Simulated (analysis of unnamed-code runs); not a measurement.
# Foreign atoms in Al₂O₃: formation energies and levels

Foreign atoms in Al₂O₃ (R3̄c): Cd on an Al site (Cd_Al); Zn on an Al site (Zn_Al); Ge on an Al site (Ge_Al); Ca on an Al site (Ca_Al). All were run with PBEsol in Quantum ESPRESSO. Each line is the lowest formation energy of one defect, its slope the charge, its dots the transition levels. Chemical potentials are those of the pure elements.

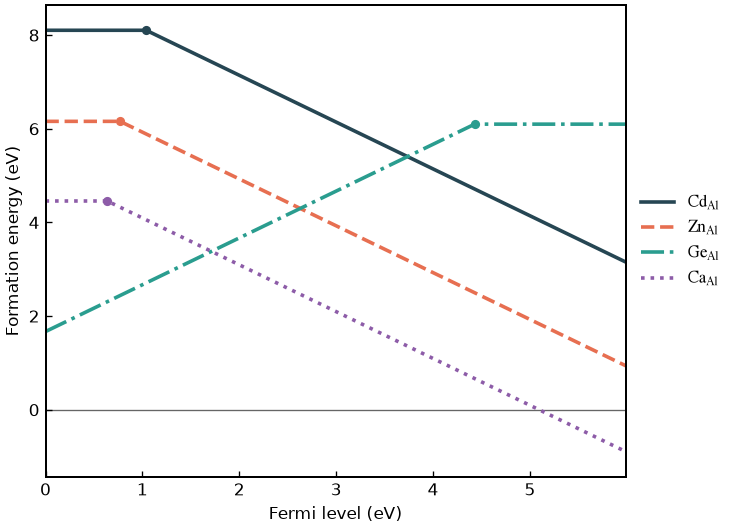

Ca_Al, Zn_Al and Cd_Al are acceptors with their level in the gap; Ca_Al has the shallowest, 0.64 eV above the valence edge. Ge_Al is a donor with its level in the gap, 1.56 eV below the conduction edge.

| defect | charge states | transition levels above the valence edge (eV) |
| --- | --- | --- |
| Cd_Al | 0 to −1 | 0/−1 at 1.04 |
| Zn_Al | 0 to −1 | 0/−1 at 0.77 |
| Ge_Al | +1 to 0 | +1/0 at 4.43 |
| Ca_Al | 0 to −1 | 0/−1 at 0.64 |

Charged states carry finite-size corrections of up to 0.33 eV. PBEsol gives a gap of 5.99 eV, probably less than the measured one, and it can misplace deep levels by an eV or more. Compounds of the foreign elements can set lower chemical potentials, which raises each defect's energy by an amount of its own and leaves its levels alone; so compare slopes and levels rather than heights.

Unless a measurement is named, the values are calculated.

Wall times in the study that this comes from, which may hold more runs than are used here (Quantum ESPRESSO's pw.x and pp.x, relaxation of atoms and post-processing, 80 atoms, cutoff 367.4 eV to 544.2 eV), on shared hosts:

| level | formula | charge | hardware | runs | wall time |
| --- | --- | --- | --- | --- | --- |
| PBEsol | Al31CdO48 | -1 | 4 MPI ranks of Arm Neoverse V1 | 2 | 4.1 to 11 min each |
| PBEsol, spin-polarised | Al31CdO48 | 0 | 4 MPI ranks of Arm Neoverse V1 | 2 | 12 to 17 min each |
| PBEsol | Al31ZnO48 | -1 | 4 MPI ranks of Arm Neoverse V2 | 2 | 2.9 to 6.4 min each |
| PBEsol, spin-polarised | Al31ZnO48 | 0 | 4 MPI ranks of Arm Neoverse V2 | 2 | 11 to 14 min each |
| PBEsol | Al31GeO48 | +1 | 4 MPI ranks of Arm Neoverse V1 | 2 | 2.6 to 6.3 min each |
| PBEsol, spin-polarised | Al31GeO48 | 0 | 4 MPI ranks of Arm Neoverse V1 | 2 | 7.1 to 15 min each |
| PBEsol | CaAl31O48 | -1 | 4 MPI ranks of Arm Neoverse V1 | 2 | 3.4 to 8.8 min each |
| PBEsol, spin-polarised | CaAl31O48 | 0 | 4 MPI ranks of Arm Neoverse V1 | 2 | 9 to 11 min each |
